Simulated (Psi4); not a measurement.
# A workflow on LiBr (SMILES [Li][Br])

We compute a structure relaxation (B3LYP-D3(BJ)/def2-TZVP), then the harmonic vibrations of LiBr. 

Program for the calculation: Psi4 1.11.

**Experimental background.**

From Huber and Herzberg, Constants of Diatomic Molecules, for the gas: bond length 2.17043 Å.

How close the calculation comes is told below.

**1. The system as given**

LiBr has 2 atoms, charge 0, and is taken as a singlet. As SMILES, `[Li][Br]`. The shape is that of a PBE0-D4/def2-TZVP optimisation. The run starts from this shape.

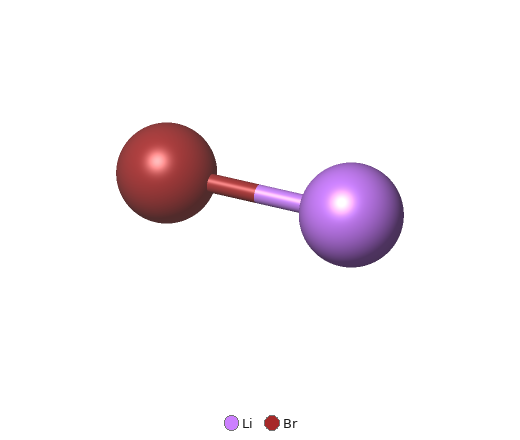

Viewed from a chosen angle; lithium purple, bromine red.

**2. A geometry optimisation at B3LYP-D3(BJ)/def2-TZVP (density fitting) (run 1)**

Input file brli.xyz:

```xyz
2
BrLi
Li    -0.910300     0.277700    -0.476100
Br     0.939700    -0.337900     0.480100
```

Input file run.py:

```python
import numpy as np
from ase.calculators.psi4 import Psi4
from ase.io import read
from ase.optimize import BFGS

atoms = read('brli.xyz')
calc = Psi4(atoms=atoms, method='b3lyp-d3bj', basis='def2-TZVP', memory='1600MB', num_threads=1, charge=0, multiplicity=1, label='calc', reference='rks')
atoms.calc = calc

opt = BFGS(atoms)
done = opt.run(fmax=0.02, steps=40)
print('converged:', done)
for s, p in zip(atoms.symbols, atoms.positions):
    print(f'{s:2s} {p[0]:12.6f} {p[1]:12.6f} {p[2]:12.6f}')
```

On the command line:

```sh
$ python run.py
```

calc.dat:

```text
[...]
  Running in c1 symmetry.
[...]
  Nuclear repulsion =   25.547284408093731
[...]
  Multiplicity = 1
[...]
  Nalpha       = 19
  Nbeta        = 19
[...]
    Number of basis functions: 62
[...]
   @DF-RKS iter   1: -2581.34256949579594   -1.25473e+00   2.60723e-02 ADIIS/DIIS
[...]
   @DF-RKS iter  10: -2581.79192694089033    0.00000e+00   1.09821e-09 DIIS
[...]
    Orbital Energies [Eh]
    ---------------------
    Doubly Occupied:
       1A   -482.771311     2A    -62.420194     3A    -56.234064
       4A    -56.233821     5A    -56.233821     6A     -8.611260
       7A     -6.434139     8A     -6.433160     9A     -6.433160
      10A     -2.549958    11A     -2.549551    12A     -2.549551
      13A     -2.548722    14A     -2.548683    15A     -2.047100
      16A     -0.684404    17A     -0.265845    18A     -0.240151
      19A     -0.240151
[...]
  @DF-RKS Final Energy: -2581.79192694089033
   => Energetics <=
    Nuclear Repulsion Energy =             25.5472844080937307
    One-Electron Energy =               -3645.9749841051689145
    Two-Electron Energy =                1113.6439368944804755
    DFT Exchange-Correlation Energy =     -75.0064580913384304
    Empirical Dispersion Energy =          -0.0017060469570176
    VV10 Nonlocal Energy =                  0.0000000000000000
    Total Energy =                      -2581.7919269408903347
[...]
 Multipole Moments:
 ------------------------------------------------------------------------------------
     Multipole            Electronic (a.u.)      Nuclear  (a.u.)        Total (a.u.)
 ------------------------------------------------------------------------------------
 L = 1.  Multiply by 2.5417464519 to convert [e a0] to [Debye]
 Dipole X            :         -2.7382595            0.3587627           -2.3794968
 Dipole Y            :          0.9111744           -0.1193807            0.7917936
 Dipole Z            :         -1.4153101            0.1854319           -1.2298783
 Magnitude           :                                                    2.7931242
[...]
  -Total Gradient:
     Atom            X                  Y                   Z
    ------   -----------------  -----------------  -----------------
       1        0.000054784647    -0.000018229956     0.000028316090
       2        0.000070480825    -0.000023452980     0.000036429243
[...]
```

The script printed:

```text
Step     Time          Energy          fmax
BFGS:    0 hh:mm:ss   -70254.136718        0.028582
BFGS:    1 hh:mm:ss   -70254.136733        0.023240
BFGS:    2 hh:mm:ss   -70254.136759        0.004254
converged: True
Li    -0.912001     0.278266    -0.476979
Br     0.940850    -0.338283     0.480694
```

Wall time 7.5 s (1 thread of Intel Xeon 6975P-C (Granite Rapids), shared host); peak memory 0.36 GiB.

Steps, from the record of the run:

```
step  energy from the first frame kept (eV)  largest force (eV/Å)
   0                                 0.0000                0.0286
   1                                 0.0000                0.0232
   2                                 0.0000                0.0043
```

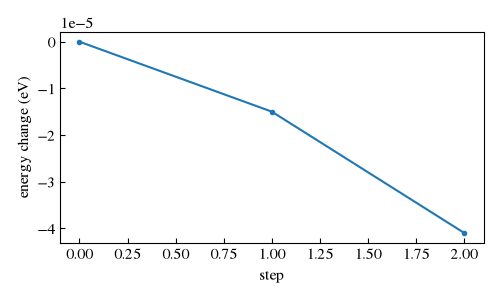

Energy along the run.

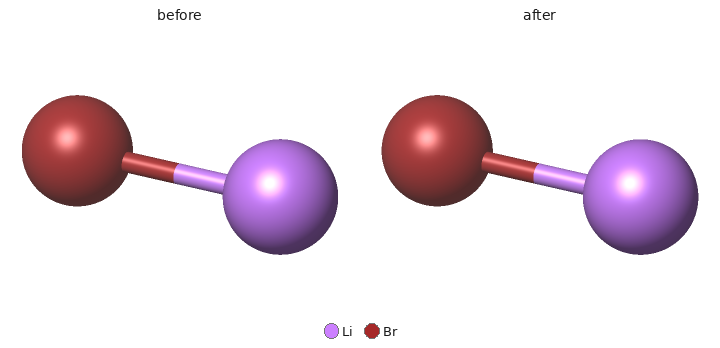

Before and after, at one scale.

After the run. Bond lengths: Li1–Br2 2.175 Å.

**3. Vibrational wavenumbers at B3LYP-D3(BJ)/def2-TZVP (density fitting) (run 2)**

Input file run_ase.py:

```python
import numpy as np
from ase.calculators.psi4 import Psi4
from ase import Atoms
from ase.vibrations import Vibrations

a = Atoms(['Li', 'Br'], positions=[
    [-0.912919, 0.278571, -0.477453],
    [0.939933, -0.337977, 0.480220],
])
calc = Psi4(atoms=a, method='b3lyp-d3(bj)', basis='def2-TZVP', memory='1600MB', num_threads=1, charge=0, multiplicity=1, label='calc')
a.calc = calc

vib = Vibrations(a, delta=0.005)
vib.run()
vib.summary()
```

On the command line:

```sh
$ python run_ase.py
```

calc.dat:

```text
[...]
  Running in c1 symmetry.
[...]
  Nuclear repulsion =   25.521395010626080
[...]
  Multiplicity = 1
[...]
  Nalpha       = 19
  Nbeta        = 19
[...]
    Number of basis functions: 62
[...]
   @DF-RKS iter   1: -2581.34254083390806   -1.25503e+00   2.60718e-02 ADIIS/DIIS
[...]
   @DF-RKS iter  10: -2581.79192624840607    9.09495e-13   1.11079e-09 DIIS
[...]
    Orbital Energies [Eh]
    ---------------------
    Doubly Occupied:
       1A   -482.771250     2A    -62.420127     3A    -56.234001
       4A    -56.233753     5A    -56.233753     6A     -8.611187
       7A     -6.434073     8A     -6.433085     9A     -6.433085
      10A     -2.549889    11A     -2.549480    12A     -2.549480
      13A     -2.548644    14A     -2.548605    15A     -2.047304
      16A     -0.684285    17A     -0.265748    18A     -0.240037
      19A     -0.240037
[...]
  @DF-RKS Final Energy: -2581.79192624840607
   => Energetics <=
    Nuclear Repulsion Energy =             25.5213950106260796
    One-Electron Energy =               -3645.9257924641096906
    Two-Electron Energy =                1113.6204193787250460
    DFT Exchange-Correlation Energy =     -75.0062422481191931
    Empirical Dispersion Energy =          -0.0017059255284206
    VV10 Nonlocal Energy =                  0.0000000000000000
    Total Energy =                      -2581.7919262484056162
[...]
 Multipole Moments:
 ------------------------------------------------------------------------------------
     Multipole            Electronic (a.u.)      Nuclear  (a.u.)        Total (a.u.)
 ------------------------------------------------------------------------------------
 L = 1.  Multiply by 2.5417464519 to convert [e a0] to [Debye]
 Dipole X            :         -2.7388110            0.3587629           -2.3800481
 Dipole Y            :          0.9113563           -0.1193806            0.7919758
 Dipole Z            :         -1.4229843            0.1863999           -1.2365845
 Magnitude           :                                                    2.7966043
[...]
  -Total Gradient:
     Atom            X                  Y                   Z
    ------   -----------------  -----------------  -----------------
       1       -0.000218150865     0.000072591114    -0.000113342962
       2        0.000339603221    -0.000113005137     0.000176445095
[...]
```

The script printed:

```text
---------------------
  #    meV     cm^-1
---------------------
  0    1.0i      7.9i
  1    1.0i      7.7i
  2    0.1i      1.0i
  3    0.3       2.6
  4    0.3       2.6
  5   70.1     565.0
---------------------
Zero-point energy: 0.035 eV
```

It took 26 s on 1 thread of Intel Xeon 6975P-C (Granite Rapids), shared host; peak memory 0.46 GiB.

**4. Summary of results**

| quantity | value |
| --- | --- |
| run 1, B3LYP-D3(BJ)/def2-TZVP: total energy at the end | -2581.79193 Eh |
| run 1, B3LYP-D3(BJ)/def2-TZVP: dipole moment | 7.10 D |
| run 1, B3LYP-D3(BJ)/def2-TZVP: HOMO energy | -6.53 eV |
| run 1, B3LYP-D3(BJ)/def2-TZVP: LUMO energy | -1.76 eV |
| run 1, B3LYP-D3(BJ)/def2-TZVP: HOMO–LUMO gap | 4.77 eV |
| run 1, B3LYP-D3(BJ)/def2-TZVP: bond length | 2.175 Å |
| run 1, B3LYP-D3(BJ)/def2-TZVP: dispersion energy | -4.48 kJ/mol |

The optimisation (run 1, B3LYP-D3(BJ)/def2-TZVP) took 2 steps and changed the energy by -0.000 eV. The measured bond length is 2.170 Å (Huber and Herzberg, Constants of Diatomic Molecules); the computed value is 0.005 Å (0.2 %) too high.
